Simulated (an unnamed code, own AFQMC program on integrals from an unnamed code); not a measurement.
# WN2 (quintet): quantum Monte Carlo beside coupled cluster at distance W1–N3 = 2.037 Å, def2-SVP

Aim: compute WN2 (quintet) with auxiliary-field quantum Monte Carlo on the same integrals as coupled cluster, and set the energies side by side.

Program: unnamed code, Gaussian basis, and an in-house AFQMC program on its integrals; all values are calculated. Level of theory: def2-SVP, frozen cores. These are calculated values, not measurements.

Plan: PBE (unrestricted); CCSD(T) on UHF; r2SCAN (unrestricted); PBE0 (unrestricted); B3LYP (unrestricted); wB97M-V (unrestricted); B2PLYP (unrestricted); CCSDT(Q) on UHF; Phaseless AFQMC, CISD trial on UHF; Phaseless AFQMC, single-determinant trial on UHF; Free-projection AFQMC, CISD trial on UHF.

### Step 1. The system

The geometry derives from a PBE0/def2-TZVP stationary point (not a proven minimum). One bond is set to the value named and the two fragments are kept rigid. No spin-orbit coupling is included. Elements past krypton take def2 core potentials.

3 atoms, charge 0, spin multiplicity 5.

Atoms are counted from 1 here; the program's logs count them from 0.

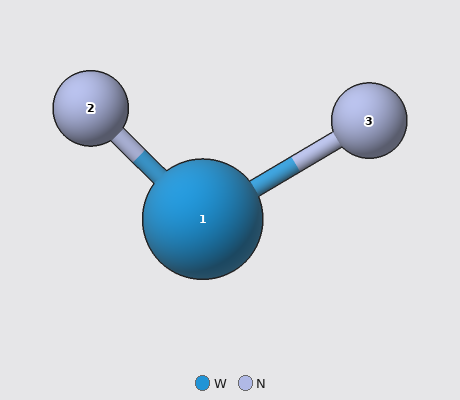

The structure; tungsten blue, nitrogen light blue; atoms are numbered from 1 in the order of the file.

### Step 2. PBE (unrestricted)

in.yaml reads:

```yaml
crystal:
  periodic: [false, false, false]
  atoms:
    - {symbol: W, position_ang: [0.000000, 0.139145, -0.057727]}
    - {symbol: N, position_ang: [0.000000, -1.180739, -1.064829]}
    - {symbol: N, position_ang: [0.000000, -0.645561, 1.822504]}
basis:
  gaussian: {orbitals: def2-SVP}
magnetization: {spin_polarized: true, initial_magnetization: 4}
hamiltonian: {xc: {name: PBE}}
output: {orbitals: {seedname: orbitals}}
```

Started as:

```bash
$ dft run in.yaml --threads 1 --pin off --events-out ev --progress --plain --max-ram 5632MiB --backend cpu
```

The log of the run:

```text
Functional definition: PBE
  name "PBE"
  cite "Perdew, Burke & Ernzerhof, Phys. Rev. Lett. 77, 3865 (1996) doi:10.1103/PhysRevLett.77.3865"
  parent pbe
  parameter kappa = 0.804
  parameter beta = 0.06672455060314922
  exchange = pbe_x(kappa = kappa, mu = beta*pi^2/3)
  correlation = pbe_c(beta = beta)
651 factors; their error is unknown
mean field evaluation 1: about -4781.3254 eV, gradient 5.8e1 eV
mean field evaluation 2: about -4591.5036 eV, gradient 1.7e2 eV
mean field evaluation 4: about -4793.7205 eV, gradient 1.9e1 eV
mean field evaluation 8: about -4795.5372 eV, gradient 1.0e-1 eV
mean field evaluation 16: about -4795.4968 eV, gradient 1.2e-3 eV
mean field evaluation 32: about -4794.6591 eV, gradient 1.2e-5 eV
mean field evaluation 64: about -4795.3285 eV, gradient 3.1e0 eV
mean field -4795.49678119 eV, -176.2312562044 hartree, gradient 1.5e-5 eV, S^2 6.013119; 10 other end points of the search recorded, 0 dependent functions left out
reference -4795.49682559 eV, -176.2312578359 hartree; 16, 12 occupied and 44, 48 virtual orbitals, 651 factors
Total energy: -4795.49682559 eV, -176.2312578359 hartree
```

It took 9 s on 1 thread of AMD EPYC 7R13 (Zen 3), shared host; peak memory 1.6 GiB.

From the report: ⟨S²⟩ of the determinant 6.013 (pure quintet: 6.00).

### Step 3. CCSD(T) on UHF

Changes to in.yaml since step 2:

```diff
@@ -9,3 +9,2 @@
 magnetization: {spin_polarized: true, initial_magnetization: 4}
-hamiltonian: {xc: {name: PBE}}
-output: {orbitals: {seedname: orbitals}}
+correlation: {method: ccsd_t, electrons: outside_noble_gas, hamiltonian_folder: ham}
```

Started as:

```bash
$ dft run in.yaml --threads 1 --pin off --events-out ev --progress --plain --max-ram 16896MiB --backend cuda --devices 0, --max-vram 18GiB
```

The log of the run (excerpt; [...] marks lines left out):

```text
Functional definition: HF
  name "HF"
  cite "Fock, Z. Phys. 61, 126 (1930) doi:10.1007/BF01340294"
  parent pbe
[...]
597 factors; integrals over basis functions are off by at most 1.0e-3 eV
[...]
mean field -4762.95628323 eV, -175.0354149608 hartree, gradient 9.6e-6 eV, S^2 6.581297; 37 other end points of the search recorded, 0 dependent functions left out
determinant -4762.95628323 eV, -175.0354149608 hartree, with singles and doubles -4774.69083153 eV, -175.4666516572 hartree
determinant -4762.09751824 eV, -175.0038559297 hartree, with singles and doubles -4773.87933248 eV, -175.4368296172 hartree
determinant -4762.06913888 eV, -175.0028130075 hartree, with singles and doubles -4773.73541436 eV, -175.4315407237 hartree
determinant -4761.83139713 eV, -174.9940761593 hartree, with singles and doubles -4773.16360588 eV, -175.4105271495 hartree
[...]
determinant -4759.74744683 eV, -174.9174923983 hartree, with singles and doubles -4770.80633207 eV, -175.3238989351 hartree
determinant -4759.59227754 eV, -174.9117900322 hartree, with singles and doubles -4770.76969636 eV, -175.3225525975 hartree
determinant -4759.48608399 eV, -174.9078874911 hartree, with singles and doubles -4769.73583919 eV, -175.2845590471 hartree
6 core orbitals not correlated: weight in the atoms' cores, before any rotation towards them, 0.978 or more for the frozen orbitals, at most 0.016 for the correlated occupied ones
reference -4762.95628323 eV, -175.0354149608 hartree; 10, 6 occupied and 44, 48 virtual orbitals, 597 factors
second order -10.78887698 eV of doubles, -0.00000000 eV of singles
cycle   1  -11.74301300 eV  change   -8.5e-3 eV  update   8.2e-3
[...]
cycle  17  -11.76506274 eV  change   -7.2e-6 eV  update   2.0e-6
perturbative correction -0.62406641 eV, -0.0229340175 hartree
Total energy: -4775.34541237 eV, -175.4907070592 hartree
```

Wall time 12 s (1 × NVIDIA H100 80GB HBM3 with 1 thread of AMD EPYC 7R13 (Zen 3), shared host); peak host memory 1.6 GiB.

From the report: ⟨S²⟩ of the determinant 6.581 (pure quintet: 6.00); correlation -12.3891 eV; T1 0.081; largest double amplitude 0.09. The determinant is far from a pure spin state, so its energy mixes those of several spin states (harmless only where they are near-degenerate, as at dissociation).

This run also writes the integrals to the folder ham.

### Step 4. r2SCAN (unrestricted)

Changes to in.yaml since step 3:

```diff
@@ -9,2 +9,2 @@
 magnetization: {spin_polarized: true, initial_magnetization: 4}
-correlation: {method: ccsd_t, electrons: outside_noble_gas, hamiltonian_folder: ham}
+hamiltonian: {xc: {name: r2SCAN}}
```

Started as:

```bash
$ dft run in.yaml --threads 1 --pin off --events-out ev --progress --plain --max-ram 5632MiB --backend cpu
```

The log of the run:

```text
Functional definition: r2SCAN
  name "r2SCAN"
  cite "Furness, Kaplan, Ning, Perdew & Sun, J. Phys. Chem. Lett. 11, 8208 (2020) doi:10.1021/acs.jpclett.0c02405"
  cite "Furness, Kaplan, Ning, Perdew & Sun, J. Phys. Chem. Lett. 11, 9248 (2020) doi:10.1021/acs.jpclett.0c03077"
  parent r2scan
  parameter k0 = 0.174
  parameter k1 = 0.065
  parameter a1 = 4.9479
  exchange = r2scan_x(k0 = k0, k1 = k1, a1 = a1)
  correlation = r2scan_c
651 factors; their error is unknown
mean field evaluation 1: about -4784.9356 eV, gradient 5.3e1 eV
mean field evaluation 2: about -4629.3441 eV, gradient 1.5e2 eV
mean field evaluation 4: about -4795.7708 eV, gradient 1.6e1 eV
mean field evaluation 8: about -4796.9859 eV, gradient 2.0e-1 eV
mean field evaluation 16: about -4796.9492 eV, gradient 1.3e-3 eV
mean field evaluation 32: about -4796.4420 eV, gradient 1.6e0 eV
mean field -4796.94919689 eV, -176.2846314968 hartree, gradient 2.1e-5 eV, S^2 6.025559; 4 other end points of the search recorded, 0 dependent functions left out
reference -4796.94922436 eV, -176.2846325064 hartree; 16, 12 occupied and 44, 48 virtual orbitals, 651 factors
Total energy: -4796.94922436 eV, -176.2846325064 hartree
```

Run time: 7 s. Hardware: 1 thread of AMD EPYC 7R13 (Zen 3), shared host; peak memory 1.6 GiB.

From the report: ⟨S²⟩ of the determinant 6.026 (pure quintet: 6.00).

### Step 5. PBE0 (unrestricted)

Changes to in.yaml since step 4:

```diff
@@ -9,2 +9,3 @@
 magnetization: {spin_polarized: true, initial_magnetization: 4}
-hamiltonian: {xc: {name: r2SCAN}}
+hamiltonian: {xc: {name: PBE0}}
+output: {orbitals: {seedname: orbitals}}
```

The command is unchanged.

The log of the run (excerpt; [...] marks lines left out):

```text
Functional definition: PBE0
  name "PBE0"
  cite "Adamo & Barone, J. Chem. Phys. 110, 6158 (1999) doi:10.1063/1.478522"
  cite "Perdew, Burke & Ernzerhof, Phys. Rev. Lett. 77, 3865 (1996) doi:10.1103/PhysRevLett.77.3865"
  parent pbe
[...]
597 factors; integrals over basis functions are off by at most 1.0e-3 eV
[...]
mean field -4793.59351738 eV, -176.1613125493 hartree, gradient 1.7e-5 eV, S^2 6.024045; 1 other end points of the search recorded, 0 dependent functions left out
reference -4793.59355166 eV, -176.1613138091 hartree; 16, 12 occupied and 44, 48 virtual orbitals, 597 factors
Total energy: -4793.59355166 eV, -176.1613138091 hartree
```

Run time: 2.5 s. Hardware: 1 thread of AMD EPYC 7R13 (Zen 3), shared host; peak memory 1.6 GiB.

From the report: ⟨S²⟩ of the determinant 6.024 (pure quintet: 6.00).

### Step 6. B3LYP (unrestricted)

Changes to in.yaml since step 5:

```diff
@@ -9,3 +9,2 @@
 magnetization: {spin_polarized: true, initial_magnetization: 4}
-hamiltonian: {xc: {name: PBE0}}
-output: {orbitals: {seedname: orbitals}}
+hamiltonian: {xc: {name: B3LYP}}
```

Launched as before.

The log of the run (excerpt; [...] marks lines left out):

```text
Functional definition: B3LYP
  name "B3LYP"
  cite "Stephens, Devlin, Chabalowski & Frisch, J. Phys. Chem. 98, 11623 (1994) doi:10.1021/j100096a001"
  cite "Becke, Phys. Rev. A 38, 3098 (1988) doi:10.1103/PhysRevA.38.3098"
  cite "Lee, Yang & Parr, Phys. Rev. B 37, 785 (1988) doi:10.1103/PhysRevB.37.785"
  cite "Vosko, Wilk & Nusair, Can. J. Phys. 58, 1200 (1980) doi:10.1139/p80-159"
[...]
597 factors; integrals over basis functions are off by at most 1.0e-3 eV
[...]
mean field -4797.92889016 eV, -176.3206345603 hartree, gradient 3.4e-5 eV, S^2 6.017101; 3 other end points of the search recorded, 0 dependent functions left out
reference -4797.92910108 eV, -176.3206423115 hartree; 16, 12 occupied and 44, 48 virtual orbitals, 597 factors
Total energy: -4797.92910108 eV, -176.3206423115 hartree
```

Wall time 2.6 s (1 thread of AMD EPYC 7R13 (Zen 3), shared host); peak memory 1.6 GiB.

From the report: ⟨S²⟩ of the determinant 6.017 (pure quintet: 6.00).

### Step 7. wB97M-V (unrestricted)

Changes to in.yaml since step 6:

```diff
@@ -9,2 +9,3 @@
 magnetization: {spin_polarized: true, initial_magnetization: 4}
-hamiltonian: {xc: {name: B3LYP}}
+hamiltonian: {xc: {name: wB97M-V}}
+output: {orbitals: {seedname: orbitals}}
```

Launched as before.

The log of the run (excerpt; [...] marks lines left out):

```text
Functional definition: wB97M-V
  name "wB97M-V"
  cite "Mardirossian & Head-Gordon, J. Chem. Phys. 144, 214110 (2016) doi:10.1063/1.4952647"
  cite "Becke, J. Chem. Phys. 107, 8554 (1997) doi:10.1063/1.475007"
  cite "Vydrov & Van Voorhis, J. Chem. Phys. 133, 244103 (2010) doi:10.1063/1.3521275"
  # Of w^i u^j: cxij and so on, Table III.
[...]
  gx(w, u) = 1 - cx + cx01*u + cx10*w
  gss(w, u) = css00 + css04*u^4 + css10*w + css20*w^2 + css43*w^4*u^3
  gos(w, u) = cos00 + cos10*w + (cos20 + cos21*u)*w^2 + (cos60 + cos61*u)*w^6
[...]
      + integral(e_c_pw_mod_opposite_spin*gos(b97_w_opposite, b97_u_opposite)) + vv10(b, c)
597 factors; integrals over basis functions are off by at most 1.0e-3 eV
135 factors; integrals over basis functions are off by at most 6.1e-4 eV
[...]
mean field -4793.50006081 eV, -176.1578780837 hartree, gradient 1.5e-5 eV, S^2 6.019913; 4 other end points of the search recorded, 0 dependent functions left out
reference -4793.50010908 eV, -176.1578798577 hartree; 16, 12 occupied and 44, 48 virtual orbitals, 597 factors
Total energy: -4793.50010908 eV, -176.1578798577 hartree
```

It took 13 s on 1 thread of AMD EPYC 7R13 (Zen 3), shared host; peak memory 1.6 GiB.

From the report: ⟨S²⟩ of the determinant 6.020 (pure quintet: 6.00).

### Step 8. B2PLYP (unrestricted)

Changes to in.yaml since step 7:

```diff
@@ -9,3 +9,3 @@
 magnetization: {spin_polarized: true, initial_magnetization: 4}
-hamiltonian: {xc: {name: wB97M-V}}
-output: {orbitals: {seedname: orbitals}}
+hamiltonian: {xc: {name: B2PLYP}}
+correlation: {electrons: outside_noble_gas}
```

The command is unchanged.

The log of the run (excerpt; [...] marks lines left out):

```text
Functional definition: B2PLYP
  name "B2PLYP"
  cite "Grimme, J. Chem. Phys. 124, 034108 (2006) doi:10.1063/1.2148954"
  cite "Becke, Phys. Rev. A 38, 3098 (1988) doi:10.1103/PhysRevA.38.3098"
  cite "Lee, Yang & Parr, Phys. Rev. B 37, 785 (1988) doi:10.1103/PhysRevB.37.785"
[...]
597 factors; integrals over basis functions are off by at most 1.0e-3 eV
[...]
mean field -4784.79626457 eV, -175.8380194715 hartree, gradient 5.8e-6 eV, S^2 6.044540; 6 other end points of the search recorded, 0 dependent functions left out
6 core orbitals not correlated: weight in the atoms' cores, before any rotation towards them, 0.988 or more for the frozen orbitals, at most 0.008 for the correlated occupied ones
reference -4784.79639825 eV, -175.8380243841 hartree; 10, 6 occupied and 44, 48 virtual orbitals, 597 factors
second order -16.75478591 eV of doubles, -0.00000000 eV of singles
Total energy: -4789.32019044 eV, -176.0042706810 hartree
```

It took 6 s on 1 thread of AMD EPYC 7R13 (Zen 3), shared host; peak memory 1.6 GiB.

From the report: ⟨S²⟩ of the determinant 6.045 (pure quintet: 6.00).

[end of part 1 of 2]
